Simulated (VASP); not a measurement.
# VO2: gap on the k-mesh against volume scale, fitted and tested on a withheld row

The database entry behind the starting cell differs from later determinations by our own check (a about 0.6 % short), so it need not match the best structure at ambient conditions.

System: VO2, 2 V and 4 O in the cell, space group P4_2/mnm. From the study “A VASP study of VO2 (PBEsol + U): structure first, properties next”.

Method: PBEsol, DFT+U (V d 5 eV), spin-polarised from a ferromagnetic start; plane waves and PAW (V_sv, O) (VASP 6.6.1). Settings shared by all rows: PAW datasets (V_sv, O), PAW release PBE 64, 5×5×7 k-mesh, ENCUT 520 eV, ISMEAR 0, SIGMA 0.05 eV, starting moments 1.089 1.089 -0.056 -0.056 -0.056 -0.056 μB. The run is spin-polarised, with a total moment of 2.00 μB a cell. Semilocal functionals usually underestimate gaps. Only a few collinear orders were tried, on the cell as listed. No search among competing phases was made, and a listed structure need not be the one stable at ambient conditions. All values are for a static lattice at zero temperature.

Results; the value marked ? is withheld:

| volume scale | gap on the k-mesh (eV) |
| --- | --- |
| 0.94 | 1.4131 |
| 0.96 | 1.3571 |
| 0.98 | 1.3016 |
| 1 | 1.2467 |
| 1.02 | 1.1920 |
| 1.04 | 1.1379 |
| 1.06 | ? |

Choose a law, fit it, and give the withheld gap on the k-mesh (volume scale = 1.06).

**Law.** While the same band edges bound the gap, it moves smoothly with the deformation; a parabola in u = ln(V/1) holds the slope and its change. In symbols, E_g = c0 + c1 u + c2 u², with gap on the k-mesh in eV.

**Fit.** Least squares on 6 rows gives c0 = 1.24661, c1 = -2.74018 and c2 = -0.805654.

| volume scale | u | computed | fit | computed − fit |
| --- | --- | --- | --- | --- |
| 0.94 | -0.061875 | 1.4131 | 1.41308 | 0.00002 |
| 0.96 | -0.040822 | 1.3571 | 1.35713 | -0.00003 |
| 0.98 | -0.020203 | 1.3016 | 1.30164 | -0.00004 |
| 1 | 0 | 1.2467 | 1.24661 | 0.00009 |
| 1.02 | 0.019803 | 1.1920 | 1.19203 | -0.00003 |
| 1.04 | 0.039221 | 1.1379 | 1.13790 | 0.00000 |

The slope at u = 0 is -2.74 eV per unit of ln V, the volume deformation potential of the gap.

**Prediction.** At volume scale = 1.06, u = 0.058269, so the law predicts 1.08421 eV. The computed value is 1.0838 eV, 0.00041 below the prediction (under 0.1 % of it). The row lies beyond the fitted rows, so this is an extrapolation. The miss is 9.1 times the rms residual of the fit, 0.00004.

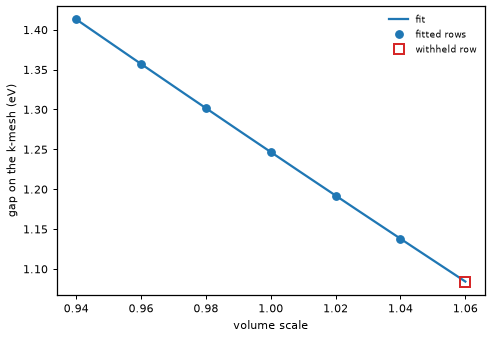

The rows, the fitted law and the withheld row.

Measured cost of this study's runs, whether or not they are used above (VASP, SCF, PBEsol+U, spin-polarised, VO2, 6 atoms, k-mesh 5×5×7, cutoff 520 eV): 7 runs, 25 to 27 s each, on 8 MPI ranks of AMD EPYC 7R43 (Zen 3), shared host.

[Hosts, paths, dates, database ids (printed as entryN), source tags and the programs' standing remarks are cut or masked in the printed files.]

[A measured line is paired with the nearest computed mode of its activity, which favours agreement.]

[In band tables of VASP the shares of atoms and orbitals are scaled to a sum of 1 inside the atoms' spheres.]
